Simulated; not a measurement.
# Single-point calculation, with input and output: LuBi

LuBi (2 atoms in the cell), computed with DFT, PBEsol, all-electron LAPW, scalar-relativistic; levels and slopes on a fine mesh, independent-particle optical spectra, no spin polarisation.

The structure derives from a Materials Project entry. Figures and captions count atoms from 1; the log counts them from 0 in places.

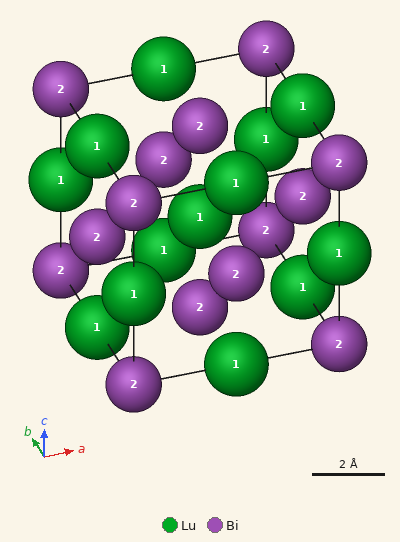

**Figure 1.** The structure as given in the input (spheres-only view of the cell 4 times as large as that of the calculation, set on its symmetry axes, seen at an oblique angle; atoms are numbered from 1 in the order of the input).

**Input**
```yaml
crystal:
  lattice:
    - [0.0, 3.06631755919, 3.06631755919]
    - [3.06631755919, 0.0, 3.06631755919]
    - [3.06631755919, 3.06631755919, 0.0]
  atoms:
    - { symbol: Lu, position: [0.5, 0.5, 0.5] }
    - { symbol: Bi, position: [0.0, 0.0, 0.0] }
kpoints:
  mp_grid: { grid: [12, 12, 12] }
scf:
  occupations: { method: fermi_dirac, width: 0.1 }
hamiltonian:
  xc: pbesol
  pseudopotentials: { kind: all_electron, lapw: { basis_error: 0.001 } }
output:
  forces: true
  stress: true
  eigenvalues: true
  eigenstates:
    nscf_kmesh: { grid: [16, 16, 16] }
    de_dk: true
    e_range: [-14, 14]
  optics:
    e_range: [0, 20]
    de: 0.2
    sigma: 0.25
    bands: { spectra_wanted_up_to: 20 }
    nscf_kmesh: { grid: [16, 16, 16] }
    drude_damping: 0.1
checkpoint:
  write: ck
  write_wavefunctions: false
```

Run on 1 thread of Intel Xeon (Sapphire Rapids), 64 GiB of memory available, shared host.

Launch command:
```bash
dft run input.yaml --threads 1 --pin off --max-ram 3072MiB --backend cpu --events-out ev --progress --plain --runs-dir out
```

**Output**
```
LAPW: plane waves up to 7.640 Å⁻¹, error target 1.0e-3 eV per atom; small_component_spin mean_spin; Lu in spheres of 1.557 Å, 35 of its electrons in bands, Dirac shells []; Bi in spheres of 1.509 Å, 37 of its electrons in bands, Dirac shells [] (how accurate: hamiltonian.pseudopotentials.lapw.basis_error, Limitations)
Engine: dft, x86_64-unknown-linux-gnu
Pseudopotentials: kind: all_electron
Pseudopotential: Lu, LAPW, valence charge 35, lapw/all_electron/scalar/gaussian/Lu, Koelling and Harmon's equation, gaussian nucleus
Pseudopotential: Bi, LAPW, valence charge 37, lapw/all_electron/scalar/gaussian/Bi, Koelling and Harmon's equation, gaussian nucleus
Functional definition: PBEsol
  exchange = pbesol_x
  correlation = pbesol_c
Crystal: 2 atoms, lattice volume = 57.661 Å³
Basis set: ecut = 222.3615568115674 eV, 411 PW (Γ), exchange–correlation at level 2
Bands: 44, of which v1, the nominal top of the filled ones, is band 36 counted from 1 (35 counted from 0)
Symmetry: 48 space group operations
Space group: Fm-3m (ITA 225), of the structure as read, at distance tolerance 3.9e-5 Å
k-points: 72 of 1728
Non-local potential: Lu, projectors of the file, none
Non-local potential: Bi, projectors of the file, none
Initial density: superposition of atomic densities (chi_scale 0.1, normalization cell, long waves kept (reshape's long-wave potential 0.00 eV rms))
Initial wavefunctions: plane waves of lowest kinetic energy (no species holds an atomic orbital)
Functional: x = pbesol(κ = 0.804, μ = 0.12345679012345678), c = pbesol(β = 0.046)
iter 1 solved again at ethr=6.73e-4 eV; its pass at ethr=1.00e-1 eV (dr2=4.85e-1 eV) is discarded
SCF iter   1: F=—  HF=-981675.298025 eV  |F-HF|=—  |Δ(HF+E_count)|=         —  Δρ=2.02e-2  dr2=4.85e-1  ethr=6.73e-4  ⟨swp⟩=2.1  Hψ=19234  notcnv=0
preconditioner: auto → Kerker (q_TF=auto, 2.831 Å⁻¹)  [metal: Δε(μ)=0.159 eV  Ē_g=17.519 eV  σ=0.100 eV  W_gap=0.34  n_scr=14 (ndim 8)  ℏωp=30.1 eV  f_vac=0.039  D(μ)=0.23/eV (n_scr^D=0)]
SCF iter   2: F=—  HF=-981675.190306 eV  |F-HF|=—  |Δ(HF+E_count)|=   1.08e-1  Δρ=1.40e-2  dr2=2.49e-1  ethr=6.73e-4  ⟨swp⟩=2.0  Hψ=9453  notcnv=0
SCF iter   3: F=—  HF=-981675.174494 eV  |F-HF|=—  |Δ(HF+E_count)|=   1.58e-2  Δρ=1.08e-2  dr2=1.59e-1  ethr=3.45e-4  ⟨swp⟩=2.0  Hψ=9053  notcnv=0
SCF iter   4: F=—  HF=-981675.126634 eV  |F-HF|=—  |Δ(HF+E_count)|=   4.79e-2  Δρ=5.05e-3  dr2=3.77e-2  ethr=2.20e-4  ⟨swp⟩=2.0  Hψ=8775  notcnv=0
SCF iter   5: F=—  HF=-981675.129673 eV  |F-HF|=—  |Δ(HF+E_count)|=         —  Δρ=2.56e-3  dr2=1.06e-2  ethr=5.24e-5  ⟨swp⟩=2.0  Hψ=9349  notcnv=0
the basis was enlarged: its passes take 102.0 KiB over the memory plan, 1 of 1 planned eigensolver slots
iter 6 solved again at ethr=6.28e-7 eV; its pass at ethr=1.48e-5 eV (dr2=4.52e-4 eV) is discarded
SCF iter   6: F=—  HF=-981675.123499 eV  |F-HF|=—  |Δ(HF+E_count)|=   6.17e-3  Δρ=8.42e-4  dr2=4.52e-4  ethr=6.28e-7  ⟨swp⟩=2.0  Hψ=15739  notcnv=0
SCF iter   7: F=—  HF=-981675.123486 eV  |F-HF|=—  |Δ(HF+E_count)|=   1.22e-5  Δρ=4.62e-4  dr2=1.39e-4  ethr=6.27e-7  ⟨swp⟩=2.0  Hψ=9381  notcnv=0
SCF iter   8: F=—  HF=-981675.123498 eV  |F-HF|=—  |Δ(HF+E_count)|=   1.11e-5  Δρ=7.51e-5  dr2=5.81e-6  ethr=1.93e-7  ⟨swp⟩=2.0  Hψ=9381  notcnv=0
SCF iter   9: F=—  HF=-981675.123497 eV  |F-HF|=—  |Δ(HF+E_count)|=   4.72e-7  Δρ=3.41e-5  dr2=1.27e-6  ethr=8.06e-9  ⟨swp⟩=2.0  Hψ=9383  notcnv=0
SCF iter  10: F=—  HF=-981675.123497 eV  |F-HF|=—  |Δ(HF+E_count)|=   3.46e-8  Δρ=1.58e-5  dr2=2.82e-7  ethr=1.76e-9  ⟨swp⟩=2.0  Hψ=9381  notcnv=0
SCF iter  11: F=—  HF=-981675.123497 eV  |F-HF|=—  |Δ(HF+E_count)|=   7.11e-8  Δρ=6.22e-6  dr2=4.21e-8  ethr=3.91e-10  ⟨swp⟩=2.0  Hψ=9381  notcnv=0
SCF iter  12: F=—  HF=-981675.123497 eV  |F-HF|=—  |Δ(HF+E_count)|=   3.61e-9  Δρ=1.93e-6  dr2=2.63e-9  ethr=5.84e-11  ⟨swp⟩=2.0  Hψ=9381  notcnv=0
SCF iter  13: F=—  HF=-981675.123497 eV  |F-HF|=—  |Δ(HF+E_count)|=   1.25e-8  Δρ=1.61e-6  dr2=1.50e-9  ethr=4.98e-12 (applied; sched 3.65e-12)  ⟨swp⟩=2.0  Hψ=9381  notcnv=0
SCF iter  14: F=—  HF=-981675.123497 eV  |F-HF|=—  |Δ(HF+E_count)|=  5.82e-10  Δρ=5.91e-7  dr2=2.29e-10  ethr=4.98e-12 (applied; sched 2.08e-12)  ⟨swp⟩=2.0  Hψ=9381  notcnv=0
SCF iter  15: F=—  HF=-981675.123497 eV  |F-HF|=—  |Δ(HF+E_count)|=  9.31e-10  Δρ=1.88e-7  dr2=2.51e-11  ethr=4.98e-12 (applied; sched 1.00e-12)  ⟨swp⟩=2.0  Hψ=9381  notcnv=0
SCF iter  16: F=-981675.123497 eV  HF=-981675.123497 eV  |F-HF|=2.33e-10  |Δ(HF+E_count)|=   1.63e-9  Δρ=5.37e-8  dr2=1.35e-12  ethr=4.98e-12 (applied; sched 1.00e-12)  ⟨swp⟩=2.0  Hψ=9381  notcnv=0
SCF 1 converged in 16 iterations: F = -981675.123497 eV  dr2 = 1.35e-12
```

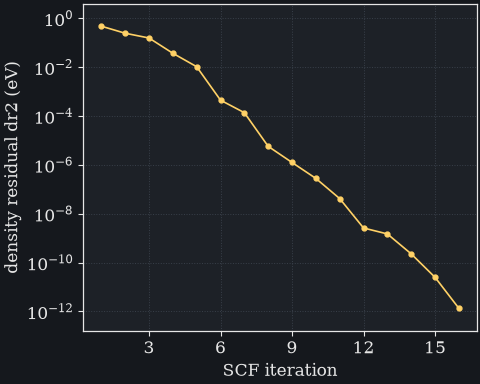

**Figure 2.** Convergence of the self-consistent field: density residual dr2 against the SCF iteration. The residual falls at every step.

```
NSCF: frozen V_eff on 145 k-points
the basis was enlarged: its passes take 3.3 MiB over the memory plan, 1 of 1 planned eigensolver slots
NSCF: frozen V_eff on 145 k-points
SCF converged after 16 iterations
Free energy (F): -981675.123497 eV
Harris-Foulkes:  -981675.123497 eV  (|F-HF|=2.33e-10)
Internal energy: -981675.113523 eV  (E = F + TS)
E sigma→0 (E₀):  -981675.118510 eV
Entropy (-TS):   -0.009974 eV (-4.987 meV/atom)
Fermi energy:    15.989179 eV
--- Per-component energies (eV) ---
  E_band       = -4249.155334
  E_kinetic    = 1117125.035584
  E_xc         = -18738.679599
  E_electrostatic = -2080061.469508  (all electrons and nuclei)
  E_smearing   = -0.009974  (= −TS)
  E_closure    = 0.000000  (closes the sum)
  E_atoms      = -981664.396995  (free atoms, spherical and without spin; not in F)
  Σ components = -981675.123497   (vs F -981675.123497, Δ=0.00e0)
  Basis errors (estimates in eV, not in F): energy 3.4e-4 per atom: plane waves 3.0e-4 (1.6e-4 summed), levels above the bands 1.7e-37, relativity 2.7e-8, radial functions 3.7e-5, core shells 4.3e-7; eigenvalues (radial functions only) 1.9e-6; not estimated: angular momenta, meshes, grids; target (lapw.basis_error) 1.0e-3; muffin-tin radii Lu 1.557 Å, Bi 1.509 Å
--- Forces (eV/Å), atoms counted from 1 ---
  atom   1  Lu    -0.00000000     0.00000000     0.00000000
  atom   2  Bi     0.00000000    -0.00000000     0.00000000
  max |Σ_I F_I| component: 4.86e-30 eV/Å
--- Stress (GPa, compression-positive) ---
        0.015017       0.000000      -0.000000
        0.000000       0.015017       0.000000
       -0.000000       0.000000       0.015017
  P = ⅓ Tr σ = 0.0150 GPa (0.150 kbar)
--- Band table (eV; the first three rows and the last of 72) ---
  k-point 0: bands = ["-171.3385", "-171.3385", "-171.3385", "-171.3259", "-171.3259", "-136.4705", "-131.6085", "-131.6085", "-131.6085", "-131.6063", "-131.6063", "-131.6063", "-131.6035", "-74.6704", "-74.6704", "-74.6704", "-40.7696", "-11.4342", "-11.4342", "-11.4342", "-6.1482", "-6.1482", "-6.0826", "-6.0826", "-6.0826", "4.1833", "10.4446", "10.4446", "10.4446", "10.4544", "10.4820", "10.4820", "10.4820", "16.9627", "16.9627", "16.9627", "17.1436", "17.1436", "17.1436", "18.0049", "18.0049", "18.2094", "22.1917", "26.3996"]
  k-point 1: bands = ["-171.3385", "-171.3385", "-171.3385", "-171.3259", "-171.3259", "-136.4705", "-131.6085", "-131.6085", "-131.6085", "-131.6063", "-131.6063", "-131.6063", "-131.6035", "-74.6704", "-74.6704", "-74.6704", "-40.7695", "-11.4383", "-11.4358", "-11.4358", "-6.1453", "-6.1453", "-6.0820", "-6.0816", "-6.0816", "4.2540", "10.4440", "10.4467", "10.4467", "10.4552", "10.4810", "10.4810", "10.4821", "15.7513", "16.3431", "16.3431", "17.3315", "17.3315", "17.3702", "18.6222", "18.6222", "19.2286", "22.4386", "25.6547"]
  k-point 2: bands = ["-171.3385", "-171.3385", "-171.3385", "-171.3259", "-171.3259", "-136.4705", "-131.6085", "-131.6085", "-131.6085", "-131.6063", "-131.6063", "-131.6063", "-131.6035", "-74.6704", "-74.6704", "-74.6704", "-40.7693", "-11.4495", "-11.4401", "-11.4401", "-6.1373", "-6.1373", "-6.0802", "-6.0789", "-6.0789", "4.4578", "10.4425", "10.4525", "10.4525", "10.4574", "10.4783", "10.4783", "10.4823", "14.3366", "15.5942", "15.5942", "17.3998", "17.5643", "17.5643", "19.6769", "19.6769", "20.6810", "22.9896", "24.6149"]
  k-point 71: bands = ["-171.3385", "-171.3385", "-171.3385", "-171.3259", "-171.3259", "-136.4705", "-131.6085", "-131.6085", "-131.6085", "-131.6063", "-131.6063", "-131.6063", "-131.6035", "-74.6704", "-74.6704", "-74.6704", "-40.7683", "-11.4673", "-11.4673", "-11.4672", "-6.1465", "-6.1134", "-6.0731", "-6.0731", "-6.0569", "5.5561", "10.4561", "10.4637", "10.4637", "10.4717", "10.4717", "10.4717", "10.4880", "13.1553", "13.1553", "13.2157", "18.3004", "18.3810", "18.3810", "19.6785", "20.1579", "22.9446", "24.0958", "25.0755"]
--- Fermi surface from the table of eigenstates, both spin states counted (twice the sheets' area in a run without spin) ---
  How far the three rows differ hints at the mesh's error and does not bound it.
  reading                E - E_F (eV)   area (Å⁻²)  resistivity times mean free path along x, y, z (Ω·m²), under one mean free path over the surface
  by tetrahedra                0.0385        5.931  5.1549e-15  5.1549e-15  5.1549e-15
  by the states' slopes        0.0232        6.343  4.8195e-15  4.8195e-15  4.8195e-15
  on every second point        0.0797        4.105  7.4472e-15  7.4472e-15  7.4472e-15
```

**Key numbers**

```tsv
quantity	value
outcome	converged
space group (tolerance 0.01 Å)	Fm-3m (225)
electrons in bands (core shells apart)	72
free energy	−981675.1235 eV
Fermi energy	15.989 eV
pressure	0.02 GPa
largest force (length of the vector)	under 0.001 eV/Å
wall time	2.9 min
peak memory	0.63 GiB
```

**Remarks**

The program warns: the optical spectrum is taken on partly filled bands. Spin–orbit coupling is left out, which matters for Bi.
